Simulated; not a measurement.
KCl: field-gradient calculation

System: KCl (Fm-3m, 2 atoms in the cell).
Method: DFT, r2SCAN, plane-wave PAW, default files, scalar-relativistic, no spin polarisation.

It belongs to a series of runs on one base structure; here: functional r2SCAN at the relaxed positions.

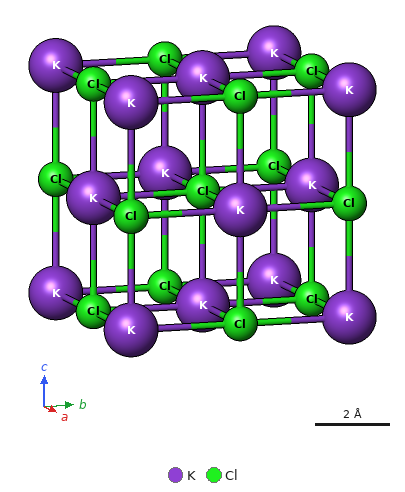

Fig. 1: The structure as given in the input (ball-and-stick view of the cell 4 times as large as that of the calculation, set on its symmetry axes, seen slightly off an axis). Near neighbours in the crystal (not all of them lie inside the picture): K has 6 Cl at 3.15 Å; Cl has 6 K at 3.15 Å.

**Input**
```yaml
crystal:
  lattice:
    - [0.0, 3.14647, 3.14647]
    - [3.14647, 0.0, 3.14647]
    - [3.14647, 3.14647, 0.0]
  atoms:
    - { symbol: K, position: [0.0, 0.0, 0.0] }
    - { symbol: Cl, position: [0.5, 0.5, 0.5] }
kpoints:
  mp_grid: { grid: [8, 8, 8] }
scf:
  occupations: { method: fermi_dirac, width: 0.02 }
hamiltonian:
  xc: r2scan
  pseudopotentials: { kind: paw }
output:
  forces: true
  stress: true
  populations: true
  efg:
    quadrupole_moments_barn: { K: 0.0603, Cl: -0.08112 }
    contact_densities: true
  write_density: true
  write_potential: true
  elf: true
  volumetric_format: npy
```

Run as:
```bash
dft run input.yaml --threads 1 --pin off --max-ram 3072MiB --backend cpu --events-out ev --progress --plain --runs-dir out
```

**What the program printed**
```
Engine: dft, aarch64-unknown-linux-gnu
Pseudopotentials: kind: paw
Pseudopotential: K, paw, valence charge 9, recommended cutoff 500 eV (meta_gga), K.paw
Pseudopotential: Cl, paw, valence charge 7, recommended cutoff 500 eV (meta_gga), Cl.paw
Functional definition: r2SCAN
  parameter k0 = 0.174
  parameter k1 = 0.065
  parameter a1 = 4.9479
  exchange = r2scan_x(k0 = k0, k1 = k1, a1 = a1)
  correlation = r2scan_c
Crystal: 2 atoms, lattice volume = 62.302 Å³
Basis set: ecut = 500 eV, 1591 PW (Γ), exchange–correlation on 144×144×144 points (64 copies of the dense FFT grid, shifted against one another)
Bands: 12, of which v1, the nominal top of the filled ones, is band 8 counted from 1 (7 counted from 0)
Symmetry: 48 space group operations
Space group: Fm-3m (ITA 225), of the structure as read, at distance tolerance 4.0e-5 Å
k-points: 29 of 512
Non-local potential: K, projectors of the file, l = 0: 3, l = 1: 2, l = 2: 2
Non-local potential: Cl, projectors of the file, l = 0: 2, l = 1: 2, l = 2: 2
PAW form: soft (Blöchl's): semilocal exchange-correlation on the pseudo side does not see the compensation charge
PAW frozen core: K, regenerated for the run's functional (the file was generated under x = pbe(κ = 0.804, μ = 0.2195149727645171), c = pbe(β = 0.06672455060314922))
PAW frozen core: Cl, regenerated for the run's functional (the file was generated under x = pbe(κ = 0.804, μ = 0.2195149727645171), c = pbe(β = 0.06672455060314922))
PAW one-centre angular grid: K, 302 points (default); XC on 160 Gauss nodes
PAW one-centre angular grid: Cl, 302 points (default); XC on 160 Gauss nodes
Initial density: superposition of atomic densities (neutral atoms: chi_scale 0, normalization atom), corrected by the library's trained network
Initial wavefunctions: pseudopotential atomic-orbital guess
Functional: x = r2scan, c = r2scan; τ floored in thin density (d = 2e-4 eV/Å³)
SCF iter   1: F=—  HF=-2630.455125 eV  |F-HF|=—  |Δ(HF+E_count)|=         —  Δρ=3.87e-3  dr2=4.91e-3  dr2_τ=1.48e-3  ethr=1.77e-3  ⟨swp⟩=6.4  Hψ=2380  notcnv=0
preconditioner: auto → none  [insulator: Δε(μ)=5.877 eV  Ē_g=16.200 eV  σ=0.020 eV  W_gap=1.00  n_scr=14 (ndim 8)  ℏωp=17.6 eV  f_vac=0.092  D(μ)=0.00/eV (n_scr^D=0)  ε∞_Penn≈2.2]
SCF iter   2: F=—  HF=-2630.472995 eV  |F-HF|=—  |Δ(HF+E_count)|=   1.79e-2  Δρ=1.60e-3  dr2=6.14e-4  dr2_τ=6.08e-5  ethr=3.07e-5  ⟨swp⟩=3.0  Hψ=1012  notcnv=0
SCF iter   3: F=—  HF=-2630.473099 eV  |F-HF|=—  |Δ(HF+E_count)|=   1.04e-4  Δρ=3.62e-4  dr2=2.66e-5  dr2_τ=5.10e-6  ethr=3.83e-6  ⟨swp⟩=3.0  Hψ=668  notcnv=0
SCF iter   4: F=—  HF=-2630.473114 eV  |F-HF|=—  |Δ(HF+E_count)|=   1.44e-5  Δρ=4.51e-5  dr2=7.31e-7  dr2_τ=4.78e-7  ethr=1.66e-7  ⟨swp⟩=2.7  Hψ=594  notcnv=0
iter 5 did not close the SCF: its close was put off for the readings that it lacked (scf_convergence_deferred on its scf_iter line)
SCF iter   5: F=-2630.473114 eV  HF=-2630.473114 eV  |F-HF|=1.51e-8  |Δ(HF+E_count)|=   8.48e-8  Δρ=7.90e-6  dr2=2.36e-8  dr2_τ=5.12e-9  ethr=4.57e-9  ⟨swp⟩=2.0  Hψ=551  notcnv=0
SCF iter   6: F=-2630.473114 eV  HF=-2630.473114 eV  |F-HF|=6.53e-10  |Δ(HF+E_count)|=   2.26e-8  Δρ=2.53e-6  dr2=3.65e-9  dr2_τ=3.96e-10  ethr=1.47e-10  ⟨swp⟩=5.0  Hψ=1939  notcnv=0
SCF 1 converged in 6 iterations: F = -2630.473114 eV  dr2 = 3.65e-9
  greatest PAW one-centre occupation: 0.989 electrons in one spin orbital (limit 2), on the K atom at site 0 (counted from 0), in its partial waves of l = 0
SCF converged after 6 iterations
Free energy (F): -2630.473114 eV
Harris-Foulkes:  -2630.473114 eV  (|F-HF|=6.53e-10)
Internal energy: -2630.473114 eV  (E = F + TS)
E sigma→0 (E₀):  -2630.473114 eV
Fermi energy:    3.364816 eV
--- Per-component energies (eV) ---
  E_band       = -142.737407
  E_kinetic    = 415.667072
  E_local      = -833.671820  (includes V_loc(G=0)·N_el)
  E_nonlocal   = 40.797894
  E_hartree    = 279.409196
  E_xc         = -238.876327
  E_vxc        = -322.311398  (∫ρ·V_xc dr)
  E_paw        = -1454.445926  (= ΣΔE_a)
  E_vpaw       = -20.489332  (= ΣTr[D̂ρ^β])
  E_aug_tail   = 0.000035  (compensation charges beyond the density's cutoff)
  E_vtau       = 18.452583  (kinetic-family band-sum trace: ∫τ·v_τ [+ j·A + Jᵃ·Aᵃ] dr)
  E_ewald      = -839.020646
  E_core_change = -0.332592  (= ΣΔE_core)
  E_smearing   = -0.000000  (= −TS)
  E_closure    = 0.000000  (closes the sum)
  Σ components = -2630.473114   (vs F -2630.473114, Δ=0.00e0)
--- Forces (eV/Å), atoms counted from 1 ---
  atom   1  K     -0.00000000     0.00000000     0.00000000
  atom   2  Cl     0.00000000     0.00000000     0.00000000
  max |Σ_I F_I| component: 1.32e-29 eV/Å
--- Stress (GPa, compression-positive) ---
        0.001102       0.000000      -0.000000
        0.000000       0.001102       0.000000
       -0.000000      -0.000000       0.001102
  P = ⅓ Tr σ = 0.0011 GPa (0.011 kbar)
--- PAW observables at the nuclei: V_zz in 10²¹ V/m², potentials from the cell's mean, atoms counted from 1 ---
  atom   1  K  V_zz =    +0.000000   η = 0.0000   by run symmetry: forbidden   C_q = +0.0000 MHz
            electrostatic potential = -2062.093266 V   contact ρ = 34723.028704 e/Å³
  atom   2  Cl V_zz =    +0.000000   η = 0.0000   by run symmetry: forbidden   C_q = -0.0000 MHz
            electrostatic potential = -1772.332909 V   contact ρ = 24059.146466 e/Å³
--- Band table (eV; the first three rows and the last of 29) ---
  k-point 0: bands = ["-27.7615", "-12.2287", "-10.4525", "-10.4525", "-10.4525", "0.4340", "0.4340", "0.4340", "6.2598", "9.4478", "9.4478", "9.4478"]
  k-point 1: bands = ["-27.7600", "-12.2537", "-10.4537", "-10.4537", "-10.4190", "0.2490", "0.3839", "0.3839", "6.6339", "9.2995", "9.6507", "9.6507"]
  k-point 2: bands = ["-27.7563", "-12.3108", "-10.4566", "-10.4566", "-10.3411", "-0.1435", "0.2672", "0.2672", "7.5125", "9.1736", "10.2280", "10.2280"]
  k-point 28: bands = ["-27.7479", "-12.2111", "-10.5510", "-10.5510", "-10.3741", "-0.0480", "-0.0431", "-0.0431", "9.0122", "9.0122", "10.7715", "11.1592"]
--- Löwdin populations: 2 sites ---
  site symbol       q [e]
     0      K      8.2266
     1     Cl      7.7214
  spilling = 0.003253 (of n_electrons = 16.000000)
```

**File populations.tsv**
```
# site	symbol	l	j	q
# orbitals = lowdin
# n_electrons = 16.000000
# spilling = 0.003253
0	K	0_3S	-	1.990299
0	K	0_4S	-	0.245872
0	K	1_3P	-	5.990415
1	Cl	0_3S	-	1.905026
1	Cl	1_3P	-	5.816342
```

**File rho_z.tsv**
```
# z_ang	rho[e/angstrom^3]
# format = dft-planar-average/11
# lattice	0.000000000	3.146470000	3.146470000
# lattice	3.146470000	0.000000000	3.146470000
# lattice	3.146470000	3.146470000	0.000000000
# sites	2
# site	19	0.000000000	0.000000000	0.000000000
# site	17	3.146470000	3.146470000	3.146470000
0.000000	4.172271e-1
0.123605	4.102718e-1
0.247210	3.889957e-1
0.370815	3.534762e-1
0.494420	3.066710e-1
0.618025	2.551931e-1
0.741630	2.074645e-1
0.865235	1.707276e-1
0.988840	1.491680e-1
1.112445	1.438347e-1
1.236050	1.535901e-1
1.359655	1.758532e-1
1.483260	2.061688e-1
1.606865	2.378051e-1
1.730470	2.635767e-1
1.854075	2.791389e-1
1.977680	2.848908e-1
2.101285	2.850281e-1
2.224890	2.843791e-1
2.348495	2.850281e-1
2.472100	2.848908e-1
2.595705	2.791389e-1
2.719310	2.635767e-1
2.842915	2.378051e-1
2.966520	2.061688e-1
3.090125	1.758532e-1
3.213730	1.535901e-1
3.337335	1.438347e-1
3.460940	1.491680e-1
3.584545	1.707276e-1
3.708150	2.074645e-1
3.831755	2.551931e-1
3.955360	3.066710e-1
4.078966	3.534762e-1
4.202571	3.889957e-1
4.326176	4.102718e-1
```

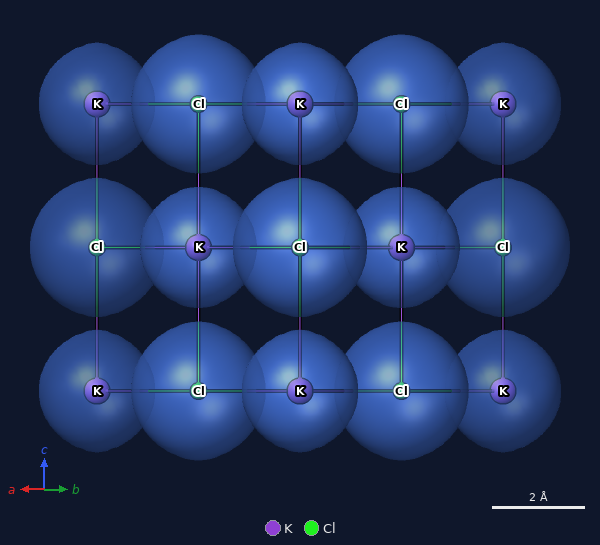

Fig. 2: Isosurface of the valence pseudo-density at 0.1 e/Å³ (blue), seen along [110]. Sticks mark near contacts. The outline is the cell set on symmetry axes. At this value the density breaks into separate islands; it holds about 90 % of the electrons treated as valence (semicore included). It is pinched off along the K–Cl (3.15 Å) contacts. On the grid the lowest density along these lines, outside the cores, is 0.08 e/Å³ (K–Cl, 3.15 Å). Core electrons are frozen (PAW), so the fields are smoothed inside the atomic spheres.

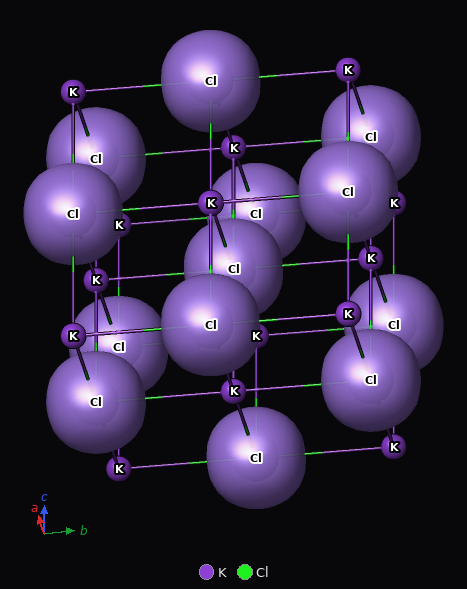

Fig. 3: Isosurface of the ELF at 0.8 (purple), seen at an oblique angle. Only the valence region is drawn (cores and ρ < 0.01 e/Å³ removed). Sticks mark near contacts. The outline is the cell set on symmetry axes. Along the contacts the grid gives the following. K–Cl (3.15 Å): the ELF is about 0.05 at the midpoint (two separate closed shells).

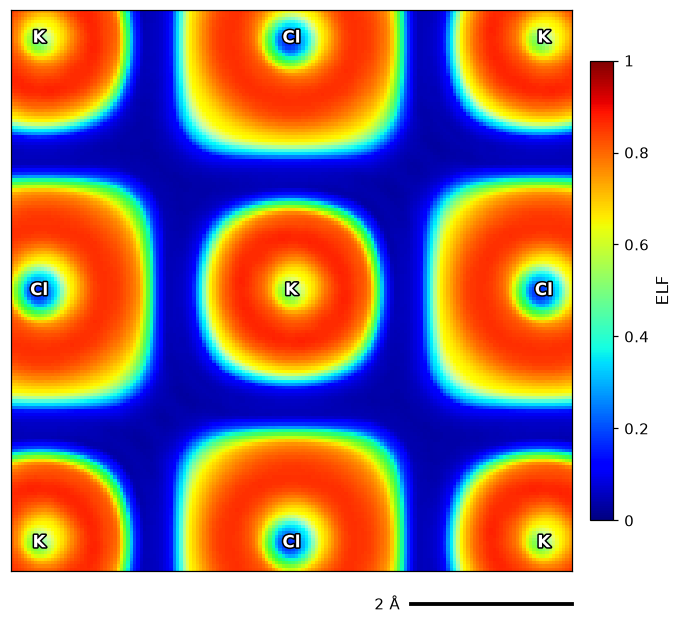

Fig. 4: Electron localisation function on the (001) plane of the conventional cell. Atoms in the plane: K and Cl. K–Cl (3.15 Å): the ELF is about 0.05 at the midpoint (a closed-shell, largely ionic contact). The strong features right at K lie inside the PAW spheres (semicore, d or f shells) and say nothing about bonding.

**Summary**

```tsv
quantity	value
outcome	converged
space group (tolerance 0.01 Å)	Fm-3m (225)
electrons treated	16
free energy	−2630.4731 eV
Fermi energy	3.365 eV
gap on the k-point mesh	5.83 eV
pressure	0.00 GPa
field gradient V_zz (10²¹ V/m²)	zero at all sites
largest force (length of the vector)	under 0.001 eV/Å
hardware	1 thread of Arm Neoverse N1, 24 GiB of memory available, shared host
wall time	11 s
peak memory	0.51 GiB
```
